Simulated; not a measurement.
# Li₂In in the zone of its parent lattice

Li₂In in the orthorhombic space group Cmcm, a = 4.693 Å, b = 10.060 Å and c = 4.680 Å. The primitive cell is 6 times as large as that of a simpler lattice with one atom a cell, if the elements that take turns on its sites are counted as one. Each dot is a state; its area is the share of a small-cell state that it holds at that k. Taken from an r²SCAN calculation by the program (a plane-wave cutoff of 500 eV and 8 × 8 × 8 k-points). Zero is the Fermi level. Labels are those of the small cell's zone, taken as ideal and cubic; the true cell departs from that a little, so points that a cubic lattice makes alike can differ here.

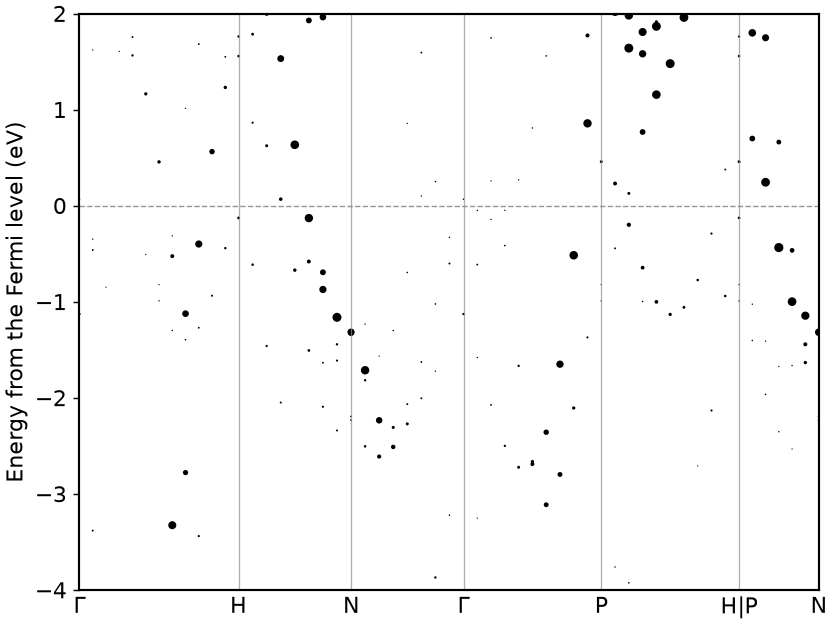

Between −4.0 eV and the Fermi level, 10 % of the weight lies in levels that hold at least 0.8 of a state (levels at one energy counted together), and 49 % in levels under half. Some bands run through, others break up into pieces. Deeper bands aren't counted, and may be mixed less or more.

**Why are some of the bands faint?** The true cell is six times as large, so six wave vectors of the small cell fold onto one, and the order mixes their states. A state's shares over them add up to one. A state that is faint here has its weight at the others.

Spin–orbit coupling is left out; with In it would split and shift some states. The run says nothing on whether this crystal structure is the stable one.

Measured cost: 25 s on 4 threads of Arm Neoverse V2, shared host (SCF, states at listed k-points, bands and DOS, r2SCAN, Li2In, 6 atoms, k-mesh 8×8×8, cutoff 500 eV, dense mesh 12×12×10).
